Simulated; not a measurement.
# Atoms in Mn₂V₂O₇

Mn₂V₂O₇ (space group C2/m, No. 12), with a = 6.441 Å, b = 8.739 Å, c = 5.051 Å and β = 102.6°. This is the relaxed structure, by PBE.

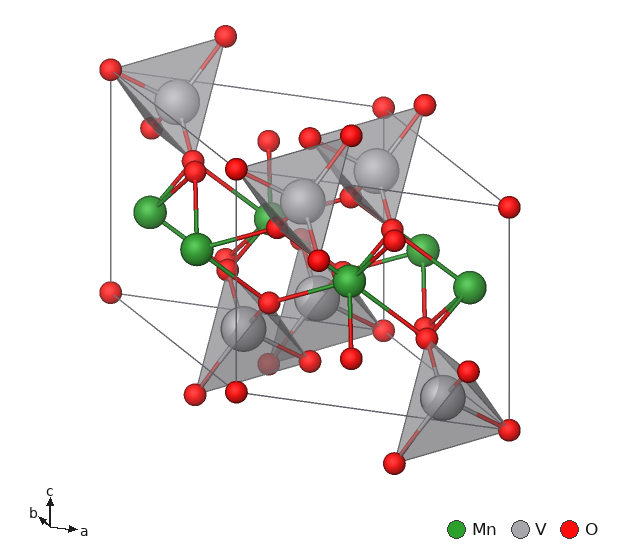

The V atoms sit inside the shaded polyhedra. Thin lines mark the conventional cell. Atoms beyond the cell are drawn where they complete the neighbours of those inside.

Each Mn has six O neighbours, four at 2.05–2.14 Å and two at 2.23 Å. Around each V lie four O, at the corners of a distorted tetrahedron, 1.73–1.79 Å away. The VO₄ tetrahedra share corners with one another. Taken together, the bonds run through the whole crystal in three dimensions.

The conventional cell holds 2 formula units in 277.5 Å³, which makes a density of 3.87 g/cm³.

Cost of the run (cell relaxation, PBE, spin-polarised, Mn2V2O7, 11 atoms, k-mesh 6×6×6, cutoff 420 eV): 3.6 min of wall time on 8 threads of Arm Neoverse V2, shared host.
